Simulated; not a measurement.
# The self-interstitial O_i (6-fold void) in SiO2 (P3_121) at charge 0

Wanted: the geometry of O_i (6-fold void) at charge 0 in SiO2 (P3_121), and the states that it brings. We take a cell of 72 host atoms with 1 O put in.

Main program and level: unnamed code; plane-wave PAW DFT, r2SCAN; relaxation and single points of a defect supercell.

## Step 1: Set-up

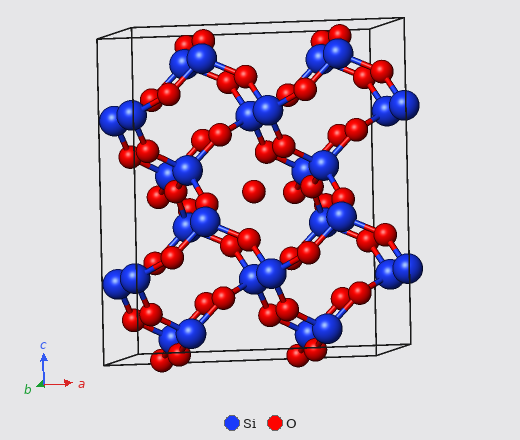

The cell as given, slightly off an axis (silicon blue, oxygen red). Some periodic images of atoms are drawn too.

The cell holds 73 atoms: 24 Si and 49 O. Cell: a = 9.842 Å, b = 9.842 Å, c = 10.833 Å, α = 90.0°, β = 90.0°, γ = 120.0°. It derives from SiO2 (space group P3_121). Nearest the centre at fractional (0.497, 0.163, 0.100): O73 at 0.00 Å, O8 at 2.21 Å, O42 at 2.22 Å, O23 at 2.22 Å, O43 at 2.22 Å, Si3 at 2.37 Å, O18 at 2.44 Å, O49 at 2.55 Å.

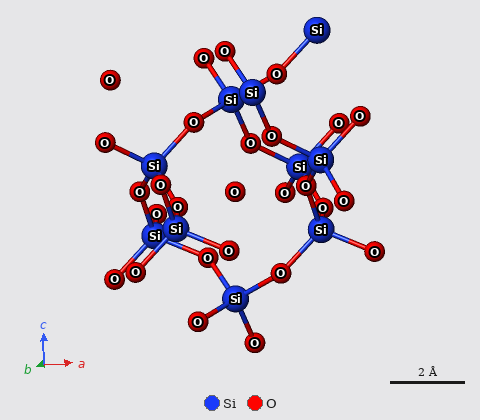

The atoms within 5 Å of the centre. Bonds to atoms that aren't drawn are left out.

Known beforehand: the electronic dielectric constant, (2.49, 2.49, 2.52), and the static one, (4.64, 4.64, 4.86), computed on the host (DFPT, PBEsol, on the r2SCAN cell), and a cell off the functional's own equilibrium shifts the ionic part.

The cell's shortest repeat is 9.8 Å.

The run is spin-polarised, with the moment locked to 2 μB.

## Step 2: Geometry, r2SCAN

Each atom starts 0.05 Å or so off its site in a random direction. Forces are taken at one point at (¼, ¼, ¼). The moment is locked at 2 μB to get this spin state; other moments, where tried, are runs of their own.

q0_M2.relax/input.yaml reads:

```yaml
crystal:
  lattice:
    - [9.84220413, 0.0, 0.0]
    - [-4.92110207, 8.52359881, 0.0]
    - [0.0, 0.0, 10.83306953]
  atoms:
    - { symbol: Si, position: [0.26551436, 0.26551436, 0.0] }
    - { symbol: Si, position: [0.0, 0.23448564, 0.33333333] }
    - { symbol: Si, position: [0.23448564, 0.0, 0.16666667] }
    - { symbol: O, position: [0.13451903, 0.2066065, 0.39229212] }
    - { symbol: O, position: [0.2933935, 0.42791253, 0.05895878] }
    - { symbol: O, position: [0.07208747, 0.36548097, 0.22562545] }
    - { symbol: O, position: [0.2066065, 0.13451903, 0.10770788] }
    - { symbol: O, position: [0.36548097, 0.07208747, 0.27437455] }
    - { symbol: O, position: [0.42791253, 0.2933935, 0.44104122] }
    - { symbol: Si, position: [0.26551436, 0.26551436, 0.5] }
    - { symbol: Si, position: [0.0, 0.23448564, 0.83333333] }
    - { symbol: Si, position: [0.23448564, 0.0, 0.66666667] }
    - { symbol: O, position: [0.13451903, 0.2066065, 0.89229212] }
    - { symbol: O, position: [0.2933935, 0.42791253, 0.55895878] }
    - { symbol: O, position: [0.07208747, 0.36548097, 0.72562545] }
    - { symbol: O, position: [0.2066065, 0.13451903, 0.60770788] }
    - { symbol: O, position: [0.36548097, 0.07208747, 0.77437455] }
    - { symbol: O, position: [0.42791253, 0.2933935, 0.94104122] }
    - { symbol: Si, position: [0.26551436, 0.76551436, 0.0] }
    - { symbol: Si, position: [0.0, 0.73448564, 0.33333333] }
    - { symbol: Si, position: [0.23448564, 0.5, 0.16666667] }
    - { symbol: O, position: [0.13451903, 0.7066065, 0.39229212] }
    - { symbol: O, position: [0.2933935, 0.92791253, 0.05895878] }
    - { symbol: O, position: [0.07208747, 0.86548097, 0.22562545] }
    - { symbol: O, position: [0.2066065, 0.63451903, 0.10770788] }
    - { symbol: O, position: [0.36548097, 0.57208747, 0.27437455] }
    - { symbol: O, position: [0.42791253, 0.7933935, 0.44104122] }
    - { symbol: Si, position: [0.26551436, 0.76551436, 0.5] }
    - { symbol: Si, position: [0.0, 0.73448564, 0.83333333] }
    - { symbol: Si, position: [0.23448564, 0.5, 0.66666667] }
    - { symbol: O, position: [0.13451903, 0.7066065, 0.89229212] }
    - { symbol: O, position: [0.2933935, 0.92791253, 0.55895878] }
    - { symbol: O, position: [0.07208747, 0.86548097, 0.72562545] }
    - { symbol: O, position: [0.2066065, 0.63451903, 0.60770788] }
    - { symbol: O, position: [0.36548097, 0.57208747, 0.77437455] }
    - { symbol: O, position: [0.42791253, 0.7933935, 0.94104122] }
    - { symbol: Si, position: [0.76551436, 0.26551436, 0.0] }
    - { symbol: Si, position: [0.5, 0.23448564, 0.33333333] }
    - { symbol: Si, position: [0.73448564, 0.0, 0.16666667] }
    - { symbol: O, position: [0.63451903, 0.2066065, 0.39229212] }
    - { symbol: O, position: [0.7933935, 0.42791253, 0.05895878] }
    - { symbol: O, position: [0.57208747, 0.36548097, 0.22562545] }
    - { symbol: O, position: [0.7066065, 0.13451903, 0.10770788] }
    - { symbol: O, position: [0.86548097, 0.07208747, 0.27437455] }
    - { symbol: O, position: [0.92791253, 0.2933935, 0.44104122] }
    - { symbol: Si, position: [0.76551436, 0.26551436, 0.5] }
    - { symbol: Si, position: [0.5, 0.23448564, 0.83333333] }
    - { symbol: Si, position: [0.73448564, 0.0, 0.66666667] }
    - { symbol: O, position: [0.63451903, 0.2066065, 0.89229212] }
    - { symbol: O, position: [0.7933935, 0.42791253, 0.55895878] }
    - { symbol: O, position: [0.57208747, 0.36548097, 0.72562545] }
    - { symbol: O, position: [0.7066065, 0.13451903, 0.60770788] }
    - { symbol: O, position: [0.86548097, 0.07208747, 0.77437455] }
    - { symbol: O, position: [0.92791253, 0.2933935, 0.94104122] }
    - { symbol: Si, position: [0.76551436, 0.76551436, 0.0] }
    - { symbol: Si, position: [0.5, 0.73448564, 0.33333333] }
    - { symbol: Si, position: [0.73448564, 0.5, 0.16666667] }
    - { symbol: O, position: [0.63451903, 0.7066065, 0.39229212] }
    - { symbol: O, position: [0.7933935, 0.92791253, 0.05895878] }
    - { symbol: O, position: [0.57208747, 0.86548097, 0.22562545] }
    - { symbol: O, position: [0.7066065, 0.63451903, 0.10770788] }
    - { symbol: O, position: [0.86548097, 0.57208747, 0.27437455] }
    - { symbol: O, position: [0.92791253, 0.7933935, 0.44104122] }
    - { symbol: Si, position: [0.76551436, 0.76551436, 0.5] }
    - { symbol: Si, position: [0.5, 0.73448564, 0.83333333] }
    - { symbol: Si, position: [0.73448564, 0.5, 0.66666667] }
    - { symbol: O, position: [0.63451903, 0.7066065, 0.89229212] }
    - { symbol: O, position: [0.7933935, 0.92791253, 0.55895878] }
    - { symbol: O, position: [0.57208747, 0.86548097, 0.72562545] }
    - { symbol: O, position: [0.7066065, 0.63451903, 0.60770788] }
    - { symbol: O, position: [0.86548097, 0.57208747, 0.77437455] }
    - { symbol: O, position: [0.92791253, 0.7933935, 0.94104122] }
    - { symbol: O, position: [0.496901, 0.162989, 0.099574] }
  host:
    repeats: [2, 2, 2]
    atoms:
      - { symbol: Si, position: [0.53102872, 0.53102872, 0.0] }
      - { symbol: Si, position: [0.0, 0.46897128, 0.66666667] }
      # ... 7 more atoms of the perfect host
basis:
  ecutwfc: 500
  xc_grid: 2
hamiltonian:
  xc: r2scan
  pseudopotentials: { kind: paw, paw: { folder: soft_1 } }
kpoints:
  mp_grid: { grid: [1, 1, 1], shift: [0.25, 0.25, 0.25] }
magnetization:
  spin_polarized: true
  initial_magnetization: 2
  spin_locking: { lock_magnetization: hard }
scf:
  occupations: { method: fixed }
  max_iter: 60
output:
  forces: true
  charged_corrections:
    epsilon: [2.49, 2.49, 2.52]
    static_epsilon: [4.64, 4.64, 4.86]
    defect_position: [0.496901, 0.162989, 0.099574]
relax:
  f_tol: 0.02
  max_steps: 80
  random_displacement: { amplitude: 0.05, seed: 7680 }
checkpoint:
  write: "../q0_M2.relax.run"
  compress: false
  write_wavefunctions: true
  write_every: 100000
```

The run is started by

```
$ dft run input.yaml --threads 8 --pin off --max-ram 22609MiB --backend cpu --events-out ev --progress --plain --runs-dir out
```

Numbers of over 12 decimals in the logs are rounded to 6 here.

The program printed:

```text
[... repeated set-up lines and file paths are left out, and long positions are rounded to six places ...]
Warning: This run holds its total moment fixed (magnetization.spin_locking.lock_magnetization: hard) and mixes its density by anderson or broyden (scf.mixing.algorithm, typed or taken by auto). [...]
Engine: dft, aarch64-unknown-linux-gnu
Pseudopotentials: kind: paw
Pseudopotential: Si, paw, valence charge 4, recommended cutoff 500 eV (meta_gga), soft_1/Si.paw
Pseudopotential: O, paw, valence charge 6, recommended cutoff 500 eV (meta_gga), soft_1/O.paw
Functional definition: r2SCAN
  parameter k0 = 0.174
  parameter k1 = 0.065
  parameter a1 = 4.9479
  exchange = r2scan_x(k0 = k0, k1 = k1, a1 = a1)
  correlation = r2scan_c
Crystal: 73 atoms, lattice volume = 908.797 Å³
Basis set: ecut = 500 eV, 23025 PW (Γ), exchange–correlation on 144×144×160 points (8 copies of the dense FFT grid, shifted against one another)
Bands: 269, of which v1, the nominal top of the filled ones, is band 195 counted from 1 (194 counted from 0)
Symmetry: 1 space group operations
k-points: 1
Non-local potential: Si, projectors of the file, l = 0: 2, l = 1: 2, l = 2: 1
Non-local potential: O, projectors of the file, l = 0: 2, l = 1: 2, l = 2: 1
PAW form: soft (Blöchl's): semilocal exchange-correlation on the pseudo side does not see the compensation charge
PAW frozen core: Si, regenerated for the run's functional (the file was generated under x = pbe(κ = 0.804, μ = 0.219515), c = pbe(β = 0.066725))
PAW frozen core: O, regenerated for the run's functional (the file was generated under x = pbe(κ = 0.804, μ = 0.219515), c = pbe(β = 0.066725))
PAW one-centre angular grid: Si, 302 points (default); XC on 160 Gauss nodes
PAW one-centre angular grid: O, 302 points (default); XC on 160 Gauss nodes
Initial density: superposition of atomic densities (chi_scale 0.1, normalization cell, long waves kept (reshape's long-wave potential 0.18 eV rms))
Starting moments: Σ|m| = 2 μB on 73 of 73 sites
Initial wavefunctions: pseudopotential atomic-orbital guess
Functional: x = r2scan, c = r2scan; τ floored in thin density (d = 2e-4 eV/Å³)
SCF iter   1: F=—  HF=-43309.975729 eV  |F-HF|=—  |Δ(HF+E_count)|=         —  Δρ=7.21e-2 (↑6.63e-2 ↓7.21e-2)  dr2=1.46e2  dr2_τ=4.38e0  dr2_m=3.28e0  M=2.000 μB ∫|m|=2.103 μB  β_m=1.20  ethr=3.10e-3  ⟨swp⟩=5.0  Hψ=1750  notcnv=0  defer=140
preconditioner: auto → Resta (q_TF=auto, 2.370 Å⁻¹)  ε∞=2.9  [insulator: Δε(μ)=0.383 eV  Ē_g=15.133 eV  n_scr=212 (ndim 8)  ℏωp=21.1 eV  f_vac=0.004  ε∞_Penn≈2.9]
spin=Collinear: Resta preconditioning applied to the charge; magnetization (m = ρ↑ − ρ↓) channel mixes plain (no charge-response kernel on spin).
SCF iter   2: F=—  HF=-43282.667871 eV  |F-HF|=—  |Δ(HF+E_count)|=    2.73e1  Δρ=3.34e-2 (↑3.34e-2 ↓3.30e-2)  dr2=3.79e1  dr2_τ=4.30e-1  dr2_m=2.13e-2  M=2.000 μB ∫|m|=2.173 μB  β_m=1.20  ethr=3.10e-3  ⟨swp⟩=3.0  Hψ=1103  notcnv=0  defer=142  κ⁻¹=1.0e0(r=1)
SCF iter   3: F=—  HF=-43280.659291 eV  |F-HF|=—  |Δ(HF+E_count)|=    2.01e0  Δρ=1.70e-2 (↑1.69e-2 ↓1.70e-2)  dr2=5.39e0  dr2_τ=1.05e-1  dr2_m=1.94e-2  M=2.000 μB ∫|m|=2.127 μB  β_m=1.20  ethr=3.10e-3  ⟨swp⟩=3.0  Hψ=924  notcnv=0  defer=142  κ⁻¹=6.9e-2(r=2)
SCF iter   4: F=—  HF=-43281.477942 eV  |F-HF|=—  |Δ(HF+E_count)|=   8.19e-1  Δρ=1.10e-2 (↑1.10e-2 ↓1.10e-2)  dr2=1.91e0  dr2_τ=4.44e-2  dr2_m=4.59e-3  M=2.000 μB ∫|m|=2.164 μB  β_m=1.20  ethr=1.38e-3  ⟨swp⟩=2.0  Hψ=707  notcnv=0  defer=143  κ⁻¹=9.3e-3(r=3)
SCF iter   5: F=—  HF=-43281.918404 eV  |F-HF|=—  |Δ(HF+E_count)|=   4.40e-1  Δρ=2.43e-3 (↑2.43e-3 ↓2.39e-3)  dr2=1.24e-1  dr2_τ=2.90e-3  dr2_m=2.69e-3  M=2.000 μB ∫|m|=2.157 μB  β_m=1.20  ethr=4.89e-4  ⟨swp⟩=3.0  Hψ=703  notcnv=0  defer=144  κ⁻¹=1.5e-3(r=4)
SCF iter   6: F=—  HF=-43281.956324 eV  |F-HF|=—  |Δ(HF+E_count)|=   3.79e-2  Δρ=1.02e-3 (↑1.02e-3 ↓9.95e-4)  dr2=2.37e-2  dr2_τ=6.40e-4  dr2_m=2.59e-4  M=2.000 μB ∫|m|=2.121 μB  β_m=1.20  ethr=3.17e-5  ⟨swp⟩=2.5  Hψ=699  notcnv=0  defer=144  κ⁻¹=3.7e-4(r=5)
SCF iter   7: F=—  HF=-43281.967660 eV  |F-HF|=—  |Δ(HF+E_count)|=   1.13e-2  Δρ=6.47e-4 (↑6.14e-4 ↓6.47e-4)  dr2=8.08e-3  dr2_τ=2.16e-4  dr2_m=5.07e-5  M=2.000 μB ∫|m|=2.119 μB  β_m=1.20  ethr=6.08e-6  ⟨swp⟩=2.5  Hψ=777  notcnv=0  defer=144  κ⁻¹=2.8e-5(r=6)
SCF iter   8: F=—  HF=-43281.974687 eV  |F-HF|=—  |Δ(HF+E_count)|=   7.03e-3  Δρ=2.71e-4 (↑2.46e-4 ↓2.71e-4)  dr2=1.40e-3  dr2_τ=2.62e-5  dr2_m=3.95e-5  M=2.000 μB ∫|m|=2.120 μB  β_m=1.20  ethr=2.07e-6  ⟨swp⟩=2.0  Hψ=775  notcnv=0  defer=144  κ⁻¹=1.1e-5(r=7)
SCF iter   9: F=—  HF=-43281.976054 eV  |F-HF|=—  |Δ(HF+E_count)|=   1.37e-3  Δρ=1.48e-4 (↑1.17e-4 ↓1.48e-4)  dr2=3.05e-4  dr2_τ=4.21e-6  dr2_m=4.51e-6  M=2.000 μB ∫|m|=2.118 μB  β_m=1.20  ethr=3.58e-7  ⟨swp⟩=2.0  Hψ=724  notcnv=0  defer=144  κ⁻¹=1.7e-6(r=8)
SCF iter  10: F=—  HF=-43281.976217 eV  |F-HF|=—  |Δ(HF+E_count)|=   1.63e-4  Δρ=1.04e-4 (↑7.57e-5 ↓1.04e-4)  dr2=1.19e-4  dr2_τ=1.58e-6  dr2_m=2.92e-6  M=2.000 μB ∫|m|=2.118 μB  β_m=1.20  ethr=7.83e-8  ⟨swp⟩=2.0  Hψ=741  notcnv=0  defer=144  κ⁻¹=1.1e-6(r=8)
[...]
relax step   3: F+E_penalty+E_count = -43284.99041429 eV  Δ(F+E_penalty+E_count) = -1.253e0 eV  max|allowed force component| = 5.124e-1 eV/Å  Δτ_max = 0.1254 Å  (8 SCF iters, dr2 threshold 1.00e-4 eV, accepted)
relax step   4: F+E_penalty+E_count = -43284.99922209 eV  Δ(F+E_penalty+E_count) = -8.808e-3 eV  max|allowed force component| = 3.493e-1 eV/Å  Δτ_max = 0.0956 Å  (9 SCF iters, dr2 threshold 1.64e-5 eV, accepted)
relax step   5: F+E_penalty+E_count = -43285.01748312 eV  Δ(F+E_penalty+E_count) = -1.826e-2 eV  max|allowed force component| = 1.800e-1 eV/Å  Δτ_max = 0.1136 Å  (10 SCF iters, dr2 threshold 7.62e-6 eV, accepted)
relax step   6: F+E_penalty+E_count = -43285.03981309 eV  Δ(F+E_penalty+E_count) = -2.233e-2 eV  max|allowed force component| = 4.706e-2 eV/Å  Δτ_max = 0.0612 Å  (8 SCF iters, dr2 threshold 8.60e-6 eV, accepted)
[...]
relax step   7: F+E_penalty+E_count = -43285.04104614 eV  Δ(F+E_penalty+E_count) = -1.233e-3 eV  max|allowed force component| = 1.725e-2 eV/Å  Δτ_max = 0.0140 Å  (10 SCF iters, accepted)
NSCF: frozen V_eff on 1 k-points
the band table was solved once a step of the walk had ended and its energy, with any forces and stress, was formed, with the checks that follow a solve (2951 applications of the Hamiltonian). They found nothing against the state; [...]
iter 1 solved again at ethr=3.49e-12 eV; its pass at ethr=3.10e-3 eV (dr2=1.36e-8 eV) is discarded
SCF iter   1: F=—  HF=-43285.041046 eV  |F-HF|=—  |Δ(HF+E_count)|=         —  Δρ=9.35e-7 (↑9.35e-7 ↓9.34e-7)  dr2=1.35e-8  dr2_τ=4.42e-10  dr2_m=6.17e-11  M=2.000 μB ∫|m|=2.130 μB  β_m=1.20  ethr=3.49e-12  ⟨swp⟩=2.0  Hψ=1883  notcnv=0
SCF iter   2: F=-43285.041046 eV  HF=-43285.041046 eV  |F-HF|=8.19e-9  |Δ(HF+E_count)|=   6.39e-9  Δρ=6.95e-7 (↑6.61e-7 ↓6.95e-7)  dr2=7.27e-9  dr2_τ=2.18e-10  dr2_m=1.13e-11  M=2.000 μB ∫|m|=2.130 μB  ethr=3.47e-12  ⟨swp⟩=2.5  Hψ=937  notcnv=0
SCF 8 converged in 2 iterations: F = -43285.041046 eV  dr2 = 7.27e-9
NSCF: frozen V_eff on 1 k-points
the band table was solved once a step of the walk had ended and its energy, with any forces and stress, was formed, with the checks that follow a solve (1874 applications of the Hamiltonian). They found nothing against the state; [...]
SCF converged after 2 iterations
Stability not checked: this state was not tested for a lower state beside it, because the mixer in use, unlike msr1, does not test its closes by its own steps (another_mixer; see scf.mixing.algorithm and scf.lower_state_search)
Magnetization: 2.0000 μB (196.0000 up, 194.0000 down)
Absolute magnetization: 2.1305 μB (∫|ρ↑−ρ↓|, with the PAW one-centre terms)
Spin contamination: 0.0090 ħ² per cell (⟨S²⟩ above its minimum at these occupations)
Per-site moments (μB) at R_I (Å): [(-0.000181613, 0.664067), (1.4909130884862027e-6, 0.664981), (-0.000430026, 0.666578), [... 70 left out ...]
Free energy (F): -43285.041046 eV
Harris-Foulkes:  -43285.041046 eV  (|F-HF|=8.19e-9)
Internal energy: -43285.041046 eV  (E = F + TS)
E sigma→0 (E₀):  -43285.041046 eV
Fermi energy:    2.868576 (↑ 2.133211, ↓ 2.868576) eV
--- Per-component energies (eV) ---
  E_band       = -1935.209831
  E_kinetic    = 9567.688206
  E_local      = -23717.295914  (includes V_loc(G=0)·N_el)
  E_nonlocal   = 3045.232902
  E_hartree    = 8706.020669
  E_xc         = -4791.488880
  E_vxc        = -6323.277635  (∫ρ·V_xc dr)
  E_paw        = -20569.009988  (= ΣΔE_a)
  E_vpaw       = -2314.958576  (= ΣTr[D̂ρ^β])
  E_aug_tail   = 0.013868  (compensation charges beyond the density's cutoff)
  E_vtau       = 395.345419  (kinetic-family band-sum trace: ∫τ·v_τ [+ j·A + Jᵃ·Aᵃ] dr)
  E_ewald      = -15522.802399
  E_core_change = -3.399510  (= ΣΔE_core)
  E_smearing   = -0.000000  (= −TS)
  E_closure    = 0.000000  (closes the sum)
  Σ components = -43285.041046   (vs F -43285.041046, Δ=0.00e0)
--- Forces (eV/Å), atoms counted from 1 ---
  atom   1  Si     0.00646053    -0.00149118    -0.00093778
  atom   2  Si    -0.00361019    -0.00058764     0.00121223
  atom   3  Si     0.00933695    -0.00476769    -0.00824230
  [... 4 atoms left out ...]
  atom   8  O      0.00126492     0.00366046     0.00203335
  [... 9 atoms left out ...]
  atom  18  O     -0.00469402     0.00598951    -0.01727856
  [... 4 atoms left out ...]
  atom  23  O     -0.00379933    -0.01075432     0.00455164
  [... 13 atoms left out ...]
  atom  37  Si    -0.00708861    -0.01222330     0.01485349
  atom  38  Si     0.00189567     0.00004361    -0.00819974
  [... 3 atoms left out ...]
  atom  42  O     -0.00514436     0.00104072     0.00931840
  atom  43  O      0.01238443    -0.00028960    -0.00383859
  [... 5 atoms left out ...]
  atom  49  O     -0.00330712    -0.00183697     0.00426908
  [... 23 atoms left out ...]
  atom  73  O     -0.00092461    -0.00175696    -0.00118240
  max |Σ_I F_I| component: 1.39e-3 eV/Å
--- Band table (eV) ---
  k-point 0 ↑: bands = ["-18.1808", "-18.0074", "-17.9304", "-17.9083", [... 261 left out ...] "15.1215", "15.1662", "15.1903", "15.2414"]
  k-point 0 ↓: bands = ["-18.0975", "-17.9469", "-17.9229", "-17.8833", [... 261 left out ...] "15.1323", "15.1800", "15.1978", "15.2486"]
--- Relaxed structure (7 steps of the walk, 7 accepted, 0 SCFs on fresh bases) ---
  F+E_penalty+E_count = -43285.04104614 eV   max|allowed force component| = 1.725e-2 eV/Å
  atoms:
    - { symbol: Si, position: [0.264205, 0.265831, -0.003554] }
    - { symbol: Si, position: [3.938791226357208e-5, 0.229577, 0.334799] }
    - { symbol: Si, position: [0.235351, 0.003220, 0.166304] }
    [... 4 atoms left out ...]
    - { symbol: O, position: [0.355345, 0.073073, 0.283006] }
    [... 9 atoms left out ...]
    - { symbol: O, position: [0.426999, 0.297492, 0.932257] }
    [... 4 atoms left out ...]
    - { symbol: O, position: [0.284886, 0.916763, 0.063375] }
    [... 13 atoms left out ...]
    - { symbol: Si, position: [0.764729, 0.267836, 0.000762] }
    - { symbol: Si, position: [0.496288, 0.233664, 0.339709] }
    [... 3 atoms left out ...]
    - { symbol: O, position: [0.573278, 0.370683, 0.235039] }
    - { symbol: O, position: [0.715149, 0.131800, 0.103696] }
    [... 5 atoms left out ...]
    - { symbol: O, position: [0.644743, 0.217637, 0.884018] }
    [... 23 atoms left out ...]
    - { symbol: O, position: [0.500071, 0.189151, 0.083553] }
```

Wall time 3.6 min (8 threads of Arm Neoverse V2, shared host); peak memory 3.7 GiB; 25 min of CPU time.

(Part 1 of 2 ends here.)

[Logs are printed without paths, hosts, clocks, repeated set-up lines and the standing remarks that a program may print on its own settings, such as how far it seeks lower states.]

[Hosts, paths, dates, database ids (printed as entryN), source tags and the programs' standing remarks are cut or masked in the printed files.]

[A defect's name tells the site on which it was built; relaxed atoms can leave that site.]

[For some hosts the program warned that the k-mesh of the response run may be too coarse for force constants and the static dielectric constant; such warnings are not shown here.]
